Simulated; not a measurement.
**Single-point calculation of GdBi2BrO4**

The run: single-point calculation of GdBi2BrO4 (P4/mmm, 8 atoms in the cell). Method and program: DFT, PBE, plane waves, PAW, Ueff = 6 eV on Gd f, spin-polarised.

The structure derives from an entry of the Crystallography Open Database. Figures and captions count atoms from 1; the log counts them from 0 in places.

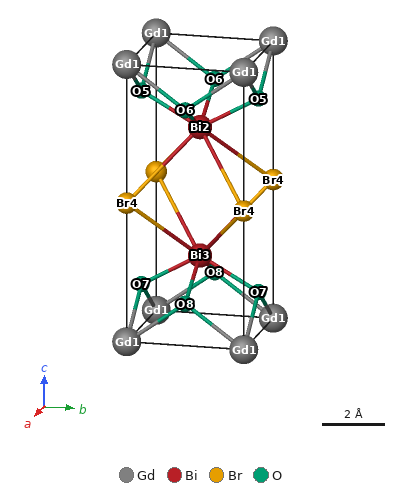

The structure (ball-and-stick view of the cell of the calculation, seen slightly off an axis; atoms are numbered from 1 in the order of the input). An atom can appear more than once, as a periodic image.

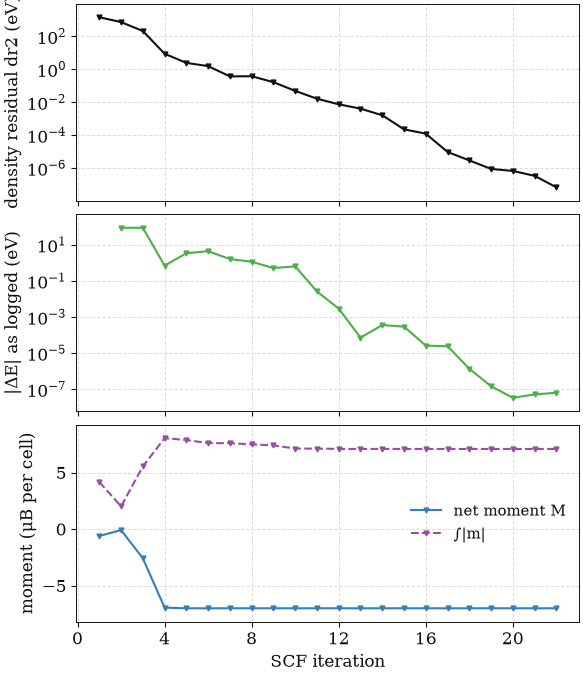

Convergence of the self-consistent field: density residual dr2, size of the energy change and magnetic moment against the SCF iteration. The residual falls almost steadily, with no more than small rises. The net moment goes from −0.6 to −7.0 μB per cell, with excursions between −7.0 and −0.1 on the way.

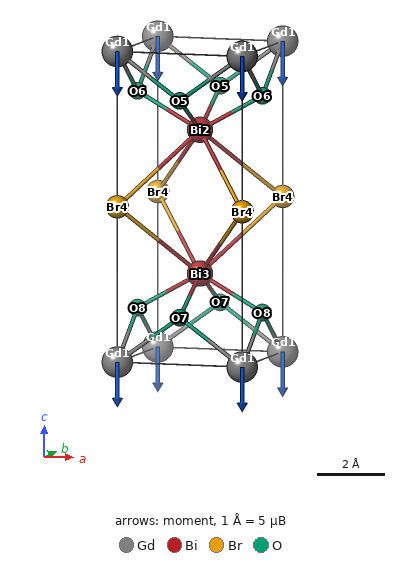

Magnetic moments of the sites as blue arrows (ball-and-stick view of the cell of the calculation, seen slightly off an axis; atoms are numbered from 1 in the order of the input); small moments hardly show. The run is collinear, so the axis drawn is arbitrary. Site moments: Gd1 (−6.90 μB). They are counted near the atoms and needn't add up to the moment of the cell.

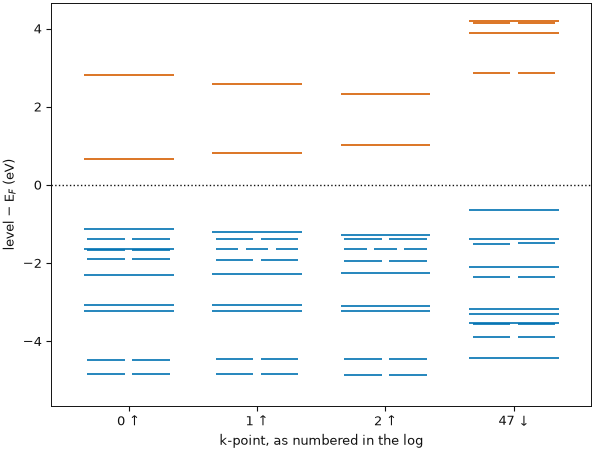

Kohn–Sham levels near the Fermi level (dotted) at the few k-points that the log prints; levels within 0.02 eV of each other stand side by side. Among these points the highest filled and lowest empty levels are 1.30 eV apart, which is the gap on the mesh.

These pictures come from the run below.

## The input
```yaml
crystal:
  lattice:
    - [3.942931692, 0.0, 0.0]
    - [0.0, 3.942931692, 0.0]
    - [0.0, 0.0, 9.4023899257]
  atoms:
    - { symbol: Gd, position: [0.0, 0.0, 0.0], spin: -2.0 }
    - { symbol: Bi, position: [0.5, 0.5, 0.7313664552], spin: 0.5 }
    - { symbol: Bi, position: [0.5, 0.5, 0.2686335448], spin: 1.0 }
    - { symbol: Br, position: [0.0, 0.0, 0.5], spin: -2.0 }
    - { symbol: O, position: [0.5, 0.0, 0.8488857288], spin: -4.0 }
    - { symbol: O, position: [0.0, 0.5, 0.8488857288], spin: 4.0 }
    - { symbol: O, position: [0.5, 0.0, 0.1511142712], spin: 1.0 }
    - { symbol: O, position: [0.0, 0.5, 0.1511142712], spin: -1.0 }
basis:
  ecutwfc: 420
kpoints:
  mp_grid: { grid: [6, 6, 4] }
hamiltonian:
  xc: pbe
  hubbard: { sites: [{ species: Gd, l: f, u_eff: 6.0 }] }
scf:
  occupations: { method: gaussian, width: 0.02 }
  lower_state_search: "off"
  initial_density: { chi_scale: 0.3 }
output:
  forces: true
  eigenvalues: true
  stress: true
magnetization:
  spin_polarized: true
```

Launch command:
```bash
dft run input.yaml --threads 8 --pin off --max-ram 14336MiB --backend cpu --events-out ev --progress --plain --runs-dir out
```

## Log
```
Gd: projections on atomic orbitals take those of the free atom [Kr 4d10] 4f7 5s2 5p6 5d1 6s2, of charge +0.00 (hamiltonian.pseudopotentials.projection_atoms); the dataset's partial waves leave at most 2.5e-4 of an orbital's norm unspanned inside its sphere
Bi: projections on atomic orbitals take those of the free atom [Xe 4f14] 5d10 6s2 6p3, of charge +0.00 (hamiltonian.pseudopotentials.projection_atoms); the dataset's partial waves leave at most 4.7e-5 of an orbital's norm unspanned inside its sphere
Br: projections on atomic orbitals take those of the free atom [Ar 3d10] 4s2 4p5, of charge +0.00 (hamiltonian.pseudopotentials.projection_atoms); the dataset's partial waves leave at most 2.8e-6 of an orbital's norm unspanned inside its sphere
O: projections on atomic orbitals take those of the free atom [He] 2s2 2p4, of charge +0.00 (hamiltonian.pseudopotentials.projection_atoms); the dataset's partial waves leave at most 1.9e-8 of an orbital's norm unspanned inside its sphere
Engine: dft, aarch64-unknown-linux-gnu
Pseudopotentials: kind: paw
Pseudopotential: Gd, paw, valence charge 18, recommended cutoff 420 eV (normal), Gd.paw
Pseudopotential: Bi, paw, valence charge 15, recommended cutoff 420 eV (normal), Bi.paw
Pseudopotential: Br, paw, valence charge 7, recommended cutoff 420 eV (normal), Br.paw
Pseudopotential: O, paw, valence charge 6, recommended cutoff 420 eV (normal), O.paw
Functional definition: PBE
  parameter kappa = 0.804
  parameter beta = 0.06672455060314922
  exchange = pbe_x(kappa = kappa, mu = beta*pi^2/3)
  correlation = pbe_c(beta = beta)
Crystal: 8 atoms, lattice volume = 146.176 Å³
Basis set: ecut = 420 eV, 2895 PW (Γ), exchange–correlation on 54×54×128 points (8 copies of the dense FFT grid, shifted against one another)
Bands: 57, of which v1, the nominal top of the filled ones, is band 40 counted from 1 (39 counted from 0)
Symmetry: 4 space group operations
Space group: Pmm2 (ITA 25), of the structure as read, at distance tolerance 5.3e-5 Å
Magnetic group: BNS 25.57 (UNI 155), of the structure as read, at distance tolerance 5.3e-5 Å
k-points: 48 of 144 (time reversal used)
Non-local potential: Gd, projectors of the file, l = 0: 3, l = 1: 2, l = 2: 2, l = 3: 3
Non-local potential: Bi, projectors of the file, l = 0: 2, l = 1: 2, l = 2: 2, l = 3: 2
Non-local potential: Br, projectors of the file, l = 0: 2, l = 1: 2, l = 2: 2
Non-local potential: O, projectors of the file, l = 0: 2, l = 1: 2, l = 2: 1
PAW form: soft (Blöchl's): semilocal exchange-correlation on the pseudo side does not see the compensation charge
PAW one-centre angular grid: Gd, 590 points (default); XC on 64 Gauss nodes
PAW one-centre angular grid: Bi, 590 points (default); XC on 64 Gauss nodes
PAW one-centre angular grid: Br, 110 points (default); XC on 64 Gauss nodes
PAW one-centre angular grid: O, 110 points (default); XC on 64 Gauss nodes
Initial density: superposition of atomic densities (chi_scale 0.3, normalization cell, long waves kept (reshape's long-wave potential 0.58 eV rms))
Starting moments: Σ|m| = 15.5 μB on 8 of 8 sites
Initial wavefunctions: pseudopotential atomic-orbital guess
Functional: x = pbe(κ = 0.804, μ = 0.2195149727645171), c = pbe(β = 0.06672455060314922)
SCF iter   1: F=—  HF=-39347.470784 eV  |F-HF|=—  |Δ(HF+E_count)|=         —  Δρ=4.42e-1 (↑4.42e-1 ↓3.82e-1)  dr2=1.45e3  dr2_m=2.05e1  M=-0.606 μB ∫|m|=4.166 μB  β_m=0.30  ethr=3.10e-3  ⟨swp⟩=6.0  Hψ=22599  notcnv=0  defer=161
preconditioner: auto → Kerker (q_TF=auto, 2.462 Å⁻¹)  [metal: Δε(μ)=0.005 eV  Ē_g=18.334 eV  σ=0.020 eV  W_gap=0.13  n_scr=38 (ndim 8)  ℏωp=25.9 eV  f_vac=0.000  D(μ)=6.32/eV (n_scr^D=56)]
spin=Collinear: Kerker preconditioning applied to the charge; magnetization (m = ρ↑ − ρ↓) channel mixes plain (no charge-response kernel on spin).
SCF iter   2: F=—  HF=-39259.705283 eV  |F-HF|=—  |Δ(HF+E_count)|=    8.78e1  Δρ=3.57e-1 (↑3.06e-1 ↓3.57e-1)  dr2=7.36e2  dr2_m=1.19e1  M=-0.090 μB ∫|m|=2.013 μB  β_m=0.30  ethr=3.10e-3  ⟨swp⟩=9.6  Hψ=20193  notcnv=0  defer=1183
SCF iter   3: F=—  HF=-39172.694365 eV  |F-HF|=—  |Δ(HF+E_count)|=    8.70e1  Δρ=2.17e-1 (↑1.06e-1 ↓2.17e-1)  dr2=2.12e2  dr2_m=7.67e0  M=-2.577 μB ∫|m|=5.544 μB  β_m=0.30  ethr=3.10e-3  ⟨swp⟩=4.2  Hψ=14826  notcnv=0  defer=1160
SCF iter   4: F=—  HF=-39171.986954 eV  |F-HF|=—  |Δ(HF+E_count)|=   7.07e-1  Δρ=2.50e-1 (↑2.50e-1 ↓1.89e-1)  dr2=8.82e0  dr2_m=6.25e1  M=-6.944 μB ∫|m|=8.038 μB  β_m=0.30  ethr=3.10e-3  ⟨swp⟩=4.7  Hψ=12255  notcnv=0  defer=950
SCF iter   5: F=—  HF=-39175.400806 eV  |F-HF|=—  |Δ(HF+E_count)|=    3.41e0  Δρ=1.74e-1 (↑1.74e-1 ↓1.50e-1)  dr2=2.45e0  dr2_m=3.47e1  M=-7.000 μB ∫|m|=7.877 μB  β_m=0.30  ethr=3.10e-3  ⟨swp⟩=4.4  Hψ=12577  notcnv=0  defer=930
SCF iter   6: F=—  HF=-39179.827273 eV  |F-HF|=—  |Δ(HF+E_count)|=    4.43e0  Δρ=1.23e-1 (↑1.10e-1 ↓1.23e-1)  dr2=1.56e0  dr2_m=1.79e1  M=-7.000 μB ∫|m|=7.606 μB  β_m=0.30  ethr=3.10e-3  ⟨swp⟩=4.2  Hψ=12773  notcnv=0  defer=961
SCF iter   7: F=—  HF=-39181.461580 eV  |F-HF|=—  |Δ(HF+E_count)|=    1.63e0  Δρ=9.55e-2 (↑9.55e-2 ↓8.51e-2)  dr2=3.70e-1  dr2_m=1.09e1  M=-7.000 μB ∫|m|=7.598 μB  β_m=0.30  ethr=1.97e-3  ⟨swp⟩=4.5  Hψ=13701  notcnv=0  defer=861
SCF iter   8: F=—  HF=-39182.616460 eV  |F-HF|=—  |Δ(HF+E_count)|=    1.15e0  Δρ=6.98e-2 (↑6.98e-2 ↓5.76e-2)  dr2=3.80e-1  dr2_m=5.42e0  M=-7.000 μB ∫|m|=7.491 μB  β_m=0.30  ethr=4.68e-4  ⟨swp⟩=4.1  Hψ=13511  notcnv=0  defer=1046
Mixer restart at iter 8: flushing history
spin-set hold released at iteration 8 (site moments contracting): the magnetisation degrees of freedom join the quasi-Newton model from the next iteration; the mixer history was flushed
SCF iter   9: F=—  HF=-39183.135462 eV  |F-HF|=—  |Δ(HF+E_count)|=   5.19e-1  Δρ=4.97e-2 (↑4.97e-2 ↓4.27e-2)  dr2=1.65e-1  dr2_m=2.85e0  M=-7.000 μB ∫|m|=7.403 μB  β_m=0.65  ethr=4.68e-4  ⟨swp⟩=3.6  Hψ=7641  notcnv=0  defer=1046
SCF iter  10: F=—  HF=-39183.772753 eV  |F-HF|=—  |Δ(HF+E_count)|=   6.37e-1  Δρ=4.91e-3 (↑3.10e-3 ↓4.91e-3)  dr2=4.90e-2  dr2_m=1.48e-2  M=-7.000 μB ∫|m|=7.126 μB  β_m=0.55  ethr=2.08e-4  ⟨swp⟩=4.5  Hψ=11643  notcnv=0  defer=1042
SCF iter  11: F=—  HF=-39183.746500 eV  |F-HF|=—  |Δ(HF+E_count)|=   2.63e-2  Δρ=2.32e-3 (↑2.32e-3 ↓2.31e-3)  dr2=1.63e-2  dr2_m=6.49e-3  M=-7.000 μB ∫|m|=7.117 μB  β_m=0.78  ethr=6.20e-5  ⟨swp⟩=3.8  Hψ=11169  notcnv=0  defer=1046
SCF iter  12: F=—  HF=-39183.749440 eV  |F-HF|=—  |Δ(HF+E_count)|=   2.94e-3  Δρ=9.50e-4 (↑8.36e-4 ↓9.50e-4)  dr2=7.48e-3  dr2_m=7.73e-4  M=-7.000 μB ∫|m|=7.092 μB  β_m=0.89  ethr=2.07e-5  ⟨swp⟩=3.6  Hψ=9399  notcnv=0  defer=1048
SCF iter  13: F=—  HF=-39183.749513 eV  |F-HF|=—  |Δ(HF+E_count)|=   7.30e-5  Δρ=4.79e-4 (↑4.37e-4 ↓4.79e-4)  dr2=4.07e-3  dr2_m=1.05e-5  M=-7.000 μB ∫|m|=7.088 μB  β_m=0.82  ethr=9.46e-6  ⟨swp⟩=3.7  Hψ=9379  notcnv=0  defer=1050
SCF iter  14: F=—  HF=-39183.749149 eV  |F-HF|=—  |Δ(HF+E_count)|=   3.64e-4  Δρ=2.76e-4 (↑2.76e-4 ↓2.10e-4)  dr2=1.62e-3  dr2_m=3.16e-5  M=-7.000 μB ∫|m|=7.089 μB  β_m=0.91  ethr=5.15e-6  ⟨swp⟩=2.5  Hψ=6344  notcnv=0  defer=1054
SCF iter  15: F=—  HF=-39183.748852 eV  |F-HF|=—  |Δ(HF+E_count)|=   2.97e-4  Δρ=1.34e-4 (↑1.17e-4 ↓1.34e-4)  dr2=2.26e-4  dr2_m=7.83e-7  M=-7.000 μB ∫|m|=7.088 μB  β_m=0.96  ethr=2.06e-6  ⟨swp⟩=3.0  Hψ=8835  notcnv=0  defer=1055
SCF iter  16: F=—  HF=-39183.748826 eV  |F-HF|=—  |Δ(HF+E_count)|=   2.64e-5  Δρ=1.52e-4 (↑1.52e-4 ↓1.47e-4)  dr2=1.23e-4  dr2_m=3.02e-8  M=-7.000 μB ∫|m|=7.088 μB  β_m=0.75  ethr=2.86e-7  ⟨swp⟩=2.1  Hψ=7233  notcnv=0  defer=1055
SCF iter  17: F=—  HF=-39183.748801 eV  |F-HF|=—  |Δ(HF+E_count)|=   2.46e-5  Δρ=2.74e-5 (↑2.29e-5 ↓2.74e-5)  dr2=9.51e-6  dr2_m=5.03e-8  M=-7.000 μB ∫|m|=7.088 μB  β_m=0.87  ethr=1.55e-7  ⟨swp⟩=2.0  Hψ=6775  notcnv=0  defer=1054
SCF iter  18: F=—  HF=-39183.748800 eV  |F-HF|=—  |Δ(HF+E_count)|=   1.39e-6  Δρ=1.51e-5 (↑1.09e-5 ↓1.51e-5)  dr2=2.92e-6  dr2_m=5.35e-8  M=-7.000 μB ∫|m|=7.088 μB  β_m=0.94  ethr=1.20e-8  ⟨swp⟩=2.1  Hψ=8704  notcnv=0  defer=1054
SCF iter  19: F=—  HF=-39183.748800 eV  |F-HF|=—  |Δ(HF+E_count)|=   1.49e-7  Δρ=8.01e-6 (↑8.01e-6 ↓7.77e-6)  dr2=8.89e-7  dr2_m=4.12e-9  M=-7.000 μB ∫|m|=7.088 μB  β_m=0.97  ethr=3.70e-9  ⟨swp⟩=2.4  Hψ=8448  notcnv=0  defer=1054
SCF iter  20: F=—  HF=-39183.748800 eV  |F-HF|=—  |Δ(HF+E_count)|=   3.44e-8  Δρ=7.62e-6 (↑7.30e-6 ↓7.62e-6)  dr2=6.70e-7  dr2_m=1.58e-9  M=-7.000 μB ∫|m|=7.088 μB  β_m=0.89  ethr=1.12e-9  ⟨swp⟩=2.0  Hψ=6817  notcnv=0  defer=1054
SCF iter  21: F=—  HF=-39183.748800 eV  |F-HF|=—  |Δ(HF+E_count)|=   5.31e-8  Δρ=4.85e-6 (↑4.69e-6 ↓4.85e-6)  dr2=3.38e-7  dr2_m=1.12e-9  M=-7.000 μB ∫|m|=7.088 μB  β_m=0.79  ethr=8.48e-10  ⟨swp⟩=2.0  Hψ=6417  notcnv=0  defer=1054
SCF iter  22: F=-39183.748800 eV  HF=-39183.748800 eV  |F-HF|=4.98e-8  |Δ(HF+E_count)|=   6.52e-8  Δρ=2.06e-6 (↑1.94e-6 ↓2.06e-6)  dr2=6.79e-8  dr2_m=1.28e-10  M=-7.000 μB ∫|m|=7.088 μB  ethr=1.27e-10  ⟨swp⟩=12.8  Hψ=32584  notcnv=0
SCF 1 converged in 22 iterations: F = -39183.748800 eV  dr2 = 6.79e-8
  greatest PAW one-centre occupation: 0.999 electrons in one spin orbital (limit 2), on the Gd atom at site 0 (counted from 0), in its partial waves of l = 0
SCF converged after 22 iterations
Magnetization: -7.0000 μB (36.0000 up, 43.0000 down)
Absolute magnetization: 7.0882 μB (∫|ρ↑−ρ↓|, with the PAW one-centre terms)
Spin contamination: 0.0070 ħ² per cell (⟨S²⟩ above its minimum at these occupations)
Per-site moments (μB) at R_I (Å): [(-6.895465589480768, 1.0024217264159074), (-0.00026446294166457154, 0.9322517046552857), (-0.0002644253324998084, 0.9322517046552857), (0.0002775670459379669, 1.4587407985918233), (0.009678253852424988, 0.9322517046552857), (0.009677697763095914, 0.9322517046552857), (0.00967915249092907, 0.9322517046552857), (0.009679421096351896, 0.9322517046552857)]
Free energy (F): -39183.748800 eV
Harris-Foulkes:  -39183.748800 eV  (|F-HF|=4.98e-8)
Internal energy: -39183.748800 eV  (E = F + TS)
E sigma→0 (E₀):  -39183.748800 eV
Fermi energy:    9.317359 eV
--- Per-component energies (eV) ---
  E_band       = -252.226260
  E_kinetic    = 1839.428954
  E_local      = -8645.067759  (includes V_loc(G=0)·N_el)
  E_nonlocal   = 1677.445581
  E_hartree    = 3376.570298
  E_xc         = -1098.443371
  E_vxc        = -1025.063415  (∫ρ·V_xc dr)
  E_hubbard    = 0.144354  (on-site DFT+U / exact-exchange correction)
  E_vhub       = -20.841921  (the Hubbard potential's part of the band-sum identity)
  E_paw        = -30654.473400  (= ΣΔE_a)
  E_vpaw       = -831.268541  (= ΣTr[D̂ρ^β])
  E_aug_tail   = 0.008931  (compensation charges beyond the density's cutoff)
  E_ewald      = -5679.362387
  E_smearing   = -0.000000  (= −TS)
  E_closure    = -0.000000  (closes the sum)
  Σ components = -39183.748800   (vs F -39183.748800, Δ=0.00e0)
--- Forces (eV/Å), atoms counted from 1 ---
  atom   1  Gd     0.00000000     0.00000000    -0.00082610
  atom   2  Bi     0.00000000     0.00000000     0.00053150
  atom   3  Bi     0.00000000     0.00000000    -0.00046895
  atom   4  Br     0.00000000     0.00000000     0.00012074
  atom   5  O      0.00000000     0.00000000     0.00002745
  atom   6  O      0.00000000     0.00000000     0.00003781
  atom   7  O      0.00000000     0.00000000     0.00014904
  atom   8  O      0.00000000     0.00000000     0.00014245
  max |Σ_I F_I| component: 2.86e-4 eV/Å
--- Stress (GPa, compression-positive) ---
       -0.001016       0.000000       0.000000
        0.000000      -0.000948       0.000000
        0.000000       0.000000       0.004568
  P = ⅓ Tr σ = 0.0009 GPa (0.009 kbar)
--- Band table (eV; the first three rows and the last of 96) ---
  k-point 0 ↑: bands = ["-31.1855", "-13.4987", "-13.4956", "-13.3751", "-13.3689", "-13.3576", "-13.3576", "-13.3548", "-13.3548", "-13.2753", "-13.2748", "-10.6185", "-9.4149", "-9.4149", "-9.1707", "-7.5354", "-7.2690", "-6.9947", "-4.9847", "0.3323", "0.4086", "4.4869", "4.4869", "4.8331", "4.8331", "6.0880", "6.2396", "7.0134", "7.4089", "7.4089", "7.6620", "7.6620", "7.6853", "7.9405", "7.9406", "8.1902", "9.9675", "12.1363", "14.0084", "14.0084", "14.3593", "14.3593", "14.4067", "14.4067", "14.5220", "14.5344", "14.5344", "14.5695", "14.8286", "14.8286", "15.2893", "15.7386", "16.0255", "16.6085", "17.8176", "18.5709", "18.8681"]
  k-point 1 ↑: bands = ["-31.1855", "-13.4986", "-13.4957", "-13.3750", "-13.3691", "-13.3572", "-13.3572", "-13.3551", "-13.3551", "-13.2752", "-13.2748", "-10.6191", "-9.4149", "-9.4149", "-9.1676", "-7.5409", "-7.2690", "-6.9947", "-4.9785", "0.1948", "0.5475", "4.4717", "4.4717", "4.8539", "4.8539", "6.0887", "6.2346", "7.0393", "7.3913", "7.3913", "7.6746", "7.6746", "7.6837", "7.9373", "7.9373", "8.1094", "10.1328", "11.9057", "14.0225", "14.0225", "14.4067", "14.4078", "14.4078", "14.4942", "14.5216", "14.5371", "14.5371", "14.5671", "14.7643", "14.7643", "15.2894", "15.8241", "16.0695", "16.7289", "17.5909", "18.5849", "18.8722"]
  k-point 2 ↑: bands = ["-31.1855", "-13.4985", "-13.4958", "-13.3748", "-13.3692", "-13.3564", "-13.3564", "-13.3559", "-13.3559", "-13.2752", "-13.2748", "-10.6198", "-9.4149", "-9.4149", "-9.1645", "-7.5464", "-7.2690", "-6.9947", "-4.9723", "0.1252", "0.6184", "4.4579", "4.4579", "4.8729", "4.8729", "6.0897", "6.2293", "7.0689", "7.3748", "7.3749", "7.6812", "7.6861", "7.6861", "7.9343", "7.9343", "8.0305", "10.3302", "11.6491", "14.0350", "14.0350", "14.4067", "14.4808", "14.4808", "14.5209", "14.5593", "14.5593", "14.5647", "14.5925", "14.6577", "14.6578", "15.2894", "15.9255", "16.0073", "16.9745", "17.3731", "18.5719", "18.8764"]
  k-point 47 ↓: bands = ["-34.2343", "-13.4819", "-13.4819", "-13.4490", "-13.4490", "-13.3367", "-13.3316", "-13.3093", "-13.3044", "-13.2855", "-13.2851", "-12.0824", "-12.0824", "-11.6270", "-7.7992", "-7.7991", "-7.2939", "-7.2939", "-4.5863", "-1.6092", "-1.5652", "3.0775", "3.0867", "3.0867", "3.1336", "3.1599", "3.1795", "3.1795", "4.9003", "5.4355", "5.4356", "5.7644", "5.7644", "5.7862", "6.0221", "6.1494", "6.9570", "6.9571", "7.2182", "7.8126", "7.8297", "7.9275", "8.6708", "12.1833", "12.1833", "13.1934", "13.4640", "13.4641", "13.5232", "14.8777", "15.4628", "16.4929", "16.6041", "16.6041", "17.1365", "19.5294", "19.6249"]
Occupation matrices written to [file]
```

## Key numbers

| quantity | value |
| --- | --- |
| outcome | converged |
| space group (tolerance 0.01 Å) | P4/mmm (123) |
| electrons treated | 79 |
| free energy | −39183.7488 eV |
| Fermi energy | 9.317 eV |
| gap on the k-point mesh | 1.29 eV |
| net moment of the cell | −7.00 μB |
| integrated absolute moment | 7.09 μB |
| pressure | 0.00 GPa |
| largest force (length of the vector) | 0.001 eV/Å |
| hardware | 8 threads of Arm Neoverse V2, 24 GiB of memory available, shared host |
| wall time | 25 s (CPU time 3.2 min) |
| peak memory | 1.2 GiB |

Settings chosen away from the usual ones: scf.initial_density.chi_scale set to 0.3. DFT+U on an f shell has many self-consistent states, and spin–orbit coupling is left out here.
